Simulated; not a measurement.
# AgP2 (P2_1/c): the host for defect calculations

Before any defect goes in: AgP2 (P2_1/c) at rest, and how it screens a charge.

Calculated with an electronic-structure code; plane-wave PAW DFT, PBEsol; relaxation of the host's cell and atoms, in the first sound run; inputs show where later runs differ.

## 1. Set-up

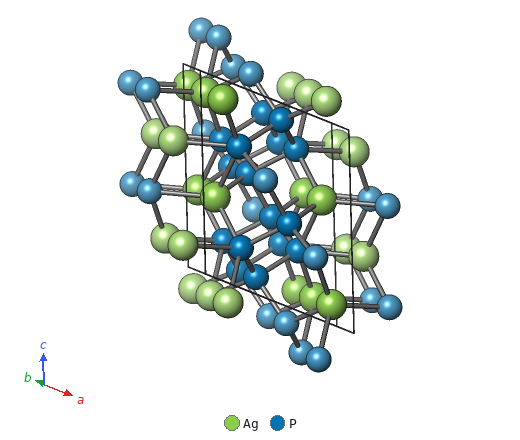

The starting structure, seen slightly off an axis (silver green, phosphorus blue). 1×2×1 cells are drawn. Some periodic images of atoms are drawn too.

## 2. Host cell relaxation

Lattice and positions are set free, within the symmetry that the program keeps.

File cell/input.yaml:

```yaml
crystal:
  lattice:
    - [6.2107409, 0.0, 0.0]
    - [0.0, 5.0745156, 0.0]
    - [-3.1188597, 0.0, 7.1840752]
  atoms:
    - { symbol: Ag, position: [0.85711171, 0.04775623, 0.09814462] }
    - { symbol: Ag, position: [0.14288829, 0.54775623, 0.40185538] }
    - { symbol: Ag, position: [0.14288829, 0.95224377, 0.90185538] }
    - { symbol: Ag, position: [0.85711171, 0.45224377, 0.59814462] }
    - { symbol: P, position: [0.58843054, 0.40599863, 0.91574519] }
    - { symbol: P, position: [0.41156946, 0.90599863, 0.58425481] }
    - { symbol: P, position: [0.41156946, 0.59400137, 0.08425481] }
    - { symbol: P, position: [0.58843054, 0.09400137, 0.41574519] }
    - { symbol: P, position: [0.72326617, 0.77034403, 0.30036946] }
    - { symbol: P, position: [0.27673383, 0.27034403, 0.19963054] }
    - { symbol: P, position: [0.27673383, 0.22965597, 0.69963054] }
    - { symbol: P, position: [0.72326617, 0.72965597, 0.80036946] }
basis:
  ecutwfc: 420
  xc_grid: 2
hamiltonian:
  xc: pbesol
kpoints:
  mp_grid: { grid: [5, 6, 4] }
scf:
  occupations: { method: fixed }
  max_iter: 100
relax:
  f_tol: 0.005
  max_steps: 60
  cell: {}
output:
  forces: true
  stress: true
checkpoint:
  write: "../cell.run"
  compress: false
  write_wavefunctions: false
  write_every: 100000
```

The run is started by

```
dft run input.yaml --threads 2 --pin off --max-ram 3768MiB --backend cpu --events-out ev --progress --plain --runs-dir out
```

Numbers of over 12 decimals in the logs are rounded to 6 here.

Output:

```text
[... repeated set-up lines and file paths are left out, and long positions are rounded to six places ...]
Engine: dft, aarch64-unknown-linux-gnu
Pseudopotentials: kind: paw
Pseudopotential: Ag, paw, valence charge 19, recommended cutoff 420 eV (normal), Ag.paw
Pseudopotential: P, paw, valence charge 5, recommended cutoff 420 eV (normal), P.paw
Functional definition: PBEsol
  exchange = pbesol_x
  correlation = pbesol_c
Crystal: 12 atoms, lattice volume = 226.417 Å³
Basis set: ecut = 420 eV, 4451 PW (Γ), exchange–correlation on 90×72×108 points (8 copies of the dense FFT grid, shifted against one another)
Bands: 70, of which v1, the nominal top of the filled ones, is band 58 counted from 1 (57 counted from 0)
Symmetry: 4 space group operations
Space group: P21/c (ITA 14), of the structure as read, at distance tolerance 6.1e-5 Å
k-points: 44 of 120
Non-local potential: Ag, projectors of the file, l = 0: 3, l = 1: 2, l = 2: 2, l = 3: 1
Non-local potential: P, projectors of the file, l = 0: 2, l = 1: 2, l = 2: 2
PAW form: soft (Blöchl's): semilocal exchange-correlation on the pseudo side does not see the compensation charge
PAW frozen core: Ag, regenerated for the run's functional, and the local potential with it (the file was generated under x = pbe(κ = 0.804, μ = 0.219515), c = pbe(β = 0.066725))
PAW frozen core: P, regenerated for the run's functional, and the local potential with it (the file was generated under x = pbe(κ = 0.804, μ = 0.219515), c = pbe(β = 0.066725))
PAW one-centre angular grid: Ag, 590 points (default); XC on 64 Gauss nodes
PAW one-centre angular grid: P, 110 points (default); XC on 64 Gauss nodes
Initial density: superposition of atomic densities (neutral atoms: chi_scale 0, normalization atom), corrected by the library's trained network
Initial wavefunctions: pseudopotential atomic-orbital guess
Functional: x = pbesol(κ = 0.804, μ = 0.123457), c = pbesol(β = 0.046)
SCF iter   1: F=—  HF=-36009.738586 eV  |F-HF|=—  |Δ(HF+E_count)|=         —  Δρ=6.08e-3  dr2=8.41e-2  ethr=1.77e-3  ⟨swp⟩=6.0  Hψ=11141  notcnv=0  defer=433
preconditioner: auto → Resta (q_TF=auto, 2.441 Å⁻¹)  ε∞=8.6  [insulator: Δε(μ)=0.628 eV  Ē_g=8.230 eV  n_scr=52 (ndim 8)  ℏωp=22.6 eV  f_vac=0.002  ε∞_Penn≈8.6]
SCF iter   2: F=—  HF=-36009.720404 eV  |F-HF|=—  |Δ(HF+E_count)|=   1.82e-2  Δρ=2.21e-3  dr2=1.33e-2  ethr=7.25e-5  ⟨swp⟩=3.2  Hψ=6550  notcnv=0  defer=440
SCF iter   3: F=—  HF=-36009.717749 eV  |F-HF|=—  |Δ(HF+E_count)|=   2.65e-3  Δρ=1.01e-3  dr2=3.16e-3  ethr=1.15e-5  ⟨swp⟩=2.9  Hψ=4428  notcnv=0  defer=440
SCF iter   4: F=—  HF=-36009.717120 eV  |F-HF|=—  |Δ(HF+E_count)|=   6.29e-4  Δρ=2.17e-4  dr2=1.04e-4  ethr=2.72e-6  ⟨swp⟩=2.0  Hψ=4762  notcnv=0  defer=440
SCF iter   5: F=—  HF=-36009.717150 eV  |F-HF|=—  |Δ(HF+E_count)|=   3.04e-5  Δρ=6.44e-5  dr2=1.39e-5  ethr=8.94e-8  ⟨swp⟩=2.4  Hψ=5238  notcnv=0  defer=439
SCF iter   6: F=—  HF=-36009.717028 eV  |F-HF|=—  |Δ(HF+E_count)|=   1.23e-4  Δρ=1.26e-5  dr2=4.05e-7  ethr=1.20e-8  ⟨swp⟩=2.0  Hψ=4235  notcnv=0  defer=439
SCF iter   7: F=-36009.717028 eV  HF=-36009.717028 eV  |F-HF|=6.33e-9  |Δ(HF+E_count)|=   1.77e-7  Δρ=3.53e-6  dr2=2.87e-8  ethr=8.62e-11  ⟨swp⟩=5.8  Hψ=11671  notcnv=0
SCF 1 converged in 7 iterations: F = -36009.717028 eV  dr2 = 2.87e-8
  greatest PAW one-centre occupation: 1.001 electrons in one spin orbital (limit 2), on the Ag atom at site 3 (counted from 0), in its partial waves of l = 0
relax step   1: F+E_penalty+E_count = -36009.71702784 eV  Δ(F+E_penalty+E_count) = +0.000e0 eV  max|allowed force component| = 3.447e-1 eV/Å  Δτ_max = 0.0000 Å  P = -2.002 GPa  Ω = 226.417 Å³  (7 SCF iters, dr2 threshold 1.00e-7 eV, accepted)
[... the SCF cycles and remarks between the steps are left out from here to the last step ...]
relax step   2: F+E_penalty+E_count = -36009.80233216 eV  Δ(F+E_penalty+E_count) = -8.530e-2 eV  max|allowed force component| = 8.627e-2 eV/Å  Δτ_max = 0.0316 Å  P = +0.318 GPa  Ω = 218.499 Å³  energy of the carried Pulay correction = +1.810e-3 eV  (6 SCF iters, dr2 threshold 1.20e-6 eV, accepted)
relax step   3: F+E_penalty+E_count = -36009.80751331 eV  Δ(F+E_penalty+E_count) = -5.181e-3 eV  max|allowed force component| = 4.396e-2 eV/Å  Δτ_max = 0.0079 Å  P = +0.116 GPa  Ω = 218.976 Å³  energy of the carried Pulay correction = +1.699e-3 eV  (5 SCF iters, dr2 threshold 1.10e-6 eV, accepted)
relax step   4: F+E_penalty+E_count = -36009.80828569 eV  Δ(F+E_penalty+E_count) = -7.724e-4 eV  max|allowed force component| = 1.250e-2 eV/Å  Δτ_max = 0.0030 Å  P = -0.016 GPa  Ω = 219.201 Å³  energy of the carried Pulay correction = +1.647e-3 eV  (5 SCF iters, dr2 threshold 1.21e-7 eV, accepted)
relax step   5: F+E_penalty+E_count = -36009.80840856 eV  Δ(F+E_penalty+E_count) = -1.229e-4 eV  max|allowed force component| = 4.955e-3 eV/Å  Δτ_max = 0.0018 Å  P = -0.008 GPa  Ω = 219.169 Å³  energy of the carried Pulay correction = +1.654e-3 eV  (5 SCF iters, dr2 threshold 9.77e-9 eV, accepted)
Initial wavefunctions: pseudopotential atomic-orbital guess (no wavefunctions were taken with the density)
iter 1 solved again at ethr=6.40e-7 eV; its pass at ethr=3.10e-3 eV (dr2=7.43e-4 eV) is discarded
SCF iter   1: F=—  HF=-36009.806817 eV  |F-HF|=—  |Δ(HF+E_count)|=         —  Δρ=5.22e-5  dr2=9.94e-7  ethr=6.40e-7  ⟨swp⟩=3.9  Hψ=19108  notcnv=0  defer=440
eigensolver tolerance schedule: the retry pair's looser diagonalisation over-reported the residual by 746.25 of it (diagonalisation noise at 0.18 of the residual, at the tolerance the schedule requests for it); [...]
SCF iter   2: F=—  HF=-36009.806881 eV  |F-HF|=—  |Δ(HF+E_count)|=   6.37e-5  Δρ=2.52e-5  dr2=2.95e-7  ethr=8.57e-10  ⟨swp⟩=3.5  Hψ=6799  notcnv=0  defer=439
SCF iter   3: F=—  HF=-36009.806881 eV  |F-HF|=—  |Δ(HF+E_count)|=   2.15e-7  Δρ=9.89e-6  dr2=3.16e-8  ethr=2.55e-10  ⟨swp⟩=2.4  Hψ=4397  notcnv=0  defer=439
SCF iter   4: F=—  HF=-36009.806881 eV  |F-HF|=—  |Δ(HF+E_count)|=   4.11e-8  Δρ=5.09e-7  dr2=5.89e-10  ethr=2.72e-11  ⟨swp⟩=2.0  Hψ=5332  notcnv=0  defer=439
SCF iter   5: F=-36009.806881 eV  HF=-36009.806881 eV  |F-HF|=0.00e0  |Δ(HF+E_count)|=  1.16e-10  Δρ=8.74e-8  dr2=1.63e-11  ethr=1.00e-12  ⟨swp⟩=6.1  Hψ=11942  notcnv=0
SCF 6 converged in 5 iterations: F = -36009.806881 eV  dr2 = 1.63e-11
relax step   6: F+E_penalty+E_count = -36009.80688125 eV  Δ(F+E_penalty+E_count) = +1.527e-3 eV  max|allowed force component| = 4.935e-3 eV/Å  Δτ_max = 0.0000 Å  P = -0.012 GPa  Ω = 219.169 Å³  stress off target by 2.29e-2 GPa  SCF on the basis re-selected at this cell (its energy is not comparable with the rows above)  (5 SCF iters)
basis re-selected at this cell: Δ(F+E_penalty+E_count) = +1.527e-3 eV, ΔP = -0.004 GPa vs the last step (what re-selecting the basis moved, of the pressure what is left beyond the Pulay correction that the steps carried, after the strain that the cell walked [...]
SCF converged after 5 iterations
Free energy (F): -36009.806881 eV
Harris-Foulkes:  -36009.806881 eV  (|F-HF|=0.00e0)
Internal energy: -36009.806881 eV  (E = F + TS)
E sigma→0 (E₀):  -36009.806881 eV
Fermi energy:    10.687625 eV
--- Per-component energies (eV) ---
  E_band       = -1318.341737
  E_kinetic    = 2676.176599
  E_local      = -13975.546384  (includes V_loc(G=0)·N_el)
  E_nonlocal   = 599.383858
  E_hartree    = 6255.611470
  E_xc         = -1225.269839
  E_vxc        = -1426.451021  (∫ρ·V_xc dr)
  E_paw        = -19769.641350  (= ΣΔE_a)
  E_vpaw       = -1703.128913  (= ΣTr[D̂ρ^β])
  E_aug_tail   = 0.001186  (compensation charges beyond the density's cutoff)
  E_ewald      = -10572.182147
  E_core_change = 1.659725  (= ΣΔE_core)
  E_smearing   = -0.000000  (= −TS)
  E_closure    = -0.000000  (closes the sum)
  Σ components = -36009.806881   (vs F -36009.806881, Δ=0.00e0)
--- Forces (eV/Å), atoms counted from 1 ---
  atom   1  Ag     0.00266420     0.00493499     0.00012776
  atom   2  Ag    -0.00266420     0.00493499    -0.00012776
  atom   3  Ag    -0.00266420    -0.00493499    -0.00012776
  atom   4  Ag     0.00266420    -0.00493499     0.00012776
  atom   5  P     -0.00144059    -0.00138751    -0.00479905
  atom   6  P      0.00144059    -0.00138751     0.00479905
  atom   7  P      0.00144059     0.00138751     0.00479905
  atom   8  P     -0.00144059     0.00138751    -0.00479905
  atom   9  P      0.00015146     0.00008885    -0.00067367
  atom  10  P     -0.00015146     0.00008885     0.00067367
  atom  11  P     -0.00015146    -0.00008885     0.00067367
  atom  12  P      0.00015146    -0.00008885    -0.00067367
  max |Σ_I F_I| component: 0.00e0 eV/Å
--- Stress (GPa, compression-positive) ---
       -0.019012       0.000000      -0.009957
        0.000000      -0.020029       0.000000
       -0.009957       0.000000       0.002230
  P = ⅓ Tr σ = -0.0123 GPa (-0.123 kbar)
--- Relaxed structure (5 steps of the walk, 5 accepted, 1 SCFs on fresh bases) ---
  F+E_penalty+E_count = -36009.80688125 eV   max|allowed force component| = 4.935e-3 eV/Å   (the final SCF, on the basis selected at the relaxed cell)
  cell:  # Å, volume = 219.1693 Å³
    - [6.142847, 0.0, -0.011025]
    - [0.0, 5.020446, 0.0]
    - [-3.097518, 0.0, 7.112256]
  atoms:
    - { symbol: Ag, position: [0.858960, 0.045650, 0.099908] }
    - { symbol: Ag, position: [0.141040, 0.545650, 0.400092] }
    - { symbol: Ag, position: [0.141040, 0.954350, 0.900092] }
    - { symbol: Ag, position: [0.858960, 0.454350, 0.599908] }
    - { symbol: P, position: [0.591584, 0.402171, 0.918206] }
    - { symbol: P, position: [0.408416, 0.902171, 0.581794] }
    - { symbol: P, position: [0.408416, 0.597829, 0.081794] }
    - { symbol: P, position: [0.591584, 0.097829, 0.418206] }
    - { symbol: P, position: [0.728351, 0.767452, 0.302647] }
    - { symbol: P, position: [0.271649, 0.267452, 0.197353] }
    - { symbol: P, position: [0.271649, 0.232548, 0.697353] }
    - { symbol: P, position: [0.728351, 0.732548, 0.802647] }
```

The job ended after 84 s (2 threads of Arm Neoverse V2, shared host; peak memory 0.82 GiB; 2.8 min of CPU time).

Step by step:

```csv
step,energy less that of the first step (eV),largest force component (eV/Å),pressure (GPa),volume (Å³)
1,0.0000,0.3447,-2.00,226.42
2,-0.0853,0.0863,0.32,218.50
3,-0.0905,0.0440,0.12,218.98
4,-0.0913,0.0125,-0.02,219.20
5,-0.0914,0.0050,-0.01,219.17
6*,-0.0899,0.0049,-0.01,219.17
```

Relaxation steps marked * repeat the geometry before them on a plane-wave basis chosen anew for their cell, so energy and pressure can jump there.

Forces are held to the 4 operations that the run works with; a distortion that breaks them can't arise in this run.

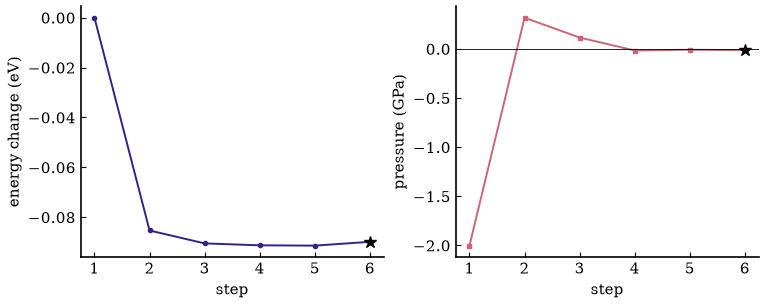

Energy and pressure along the relaxation. Stars mark steps on a basis chosen anew.

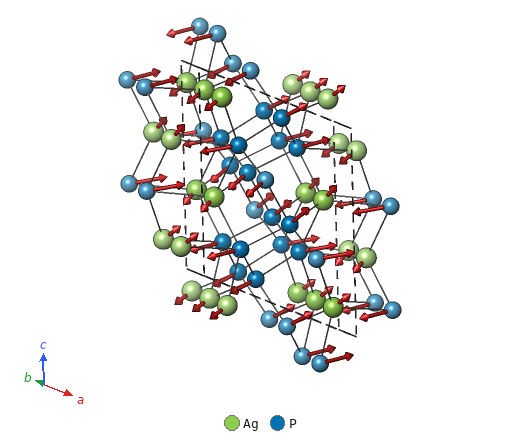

Displacements in the relaxation, exaggerated, measured against the changing cell; the longest in the cell stands for 0.03 Å. 1×2×1 cells are drawn. Some periodic images of atoms are drawn too.

| cell as run | before | after | change |
| --- | --- | --- | --- |
| a (Å) | 6.211 | 6.143 | -1.1 % |
| b (Å) | 5.075 | 5.020 | -1.1 % |
| c (Å) | 7.832 | 7.757 | -0.9 % |
| β (°) | 113.47 | 113.64 | +0.1 % |
| volume (Å³/atom) | 18.87 | 18.26 | -3.2 % |

The atoms that moved most (Å, as changes of fractional coordinates times the final cell):

```csv
atom,dx,dy,dz,length
P11,-0.024,0.015,-0.016,0.032
P9,0.024,-0.015,0.016,0.032
P10,-0.024,-0.015,-0.016,0.032
P12,0.024,0.015,0.016,0.032
P8,0.012,0.019,0.017,0.029
P5,0.012,-0.019,0.017,0.029
P6,-0.012,-0.019,-0.017,0.029
P7,-0.012,0.019,-0.017,0.029
```

Numbers from this step:

| Item | Value |
| --- | --- |
| pressure | -0.01227 GPa |

The relaxation ends with a largest force component of 0.0049 eV/Å and a pressure of -0.01 GPa.

(Continued in part 2 of 2.)

[Logs are printed without paths, hosts, clocks, repeated set-up lines and the standing remarks that a program may print on its own settings, such as how far it seeks lower states.]

[Hosts, paths, dates, database ids (printed as entryN), source tags and the programs' standing remarks are cut or masked in the printed files.]

[Runs of the host that timed out are not shown.]

[For some hosts the program warned that the k-mesh of the response run may be too coarse for force constants and the static dielectric constant; such warnings are not always shown.]

[The program warned that the k-mesh of a response run behind this text may be too coarse: force constants, and the static dielectric constant and all else formed from them, are not shown converged.]
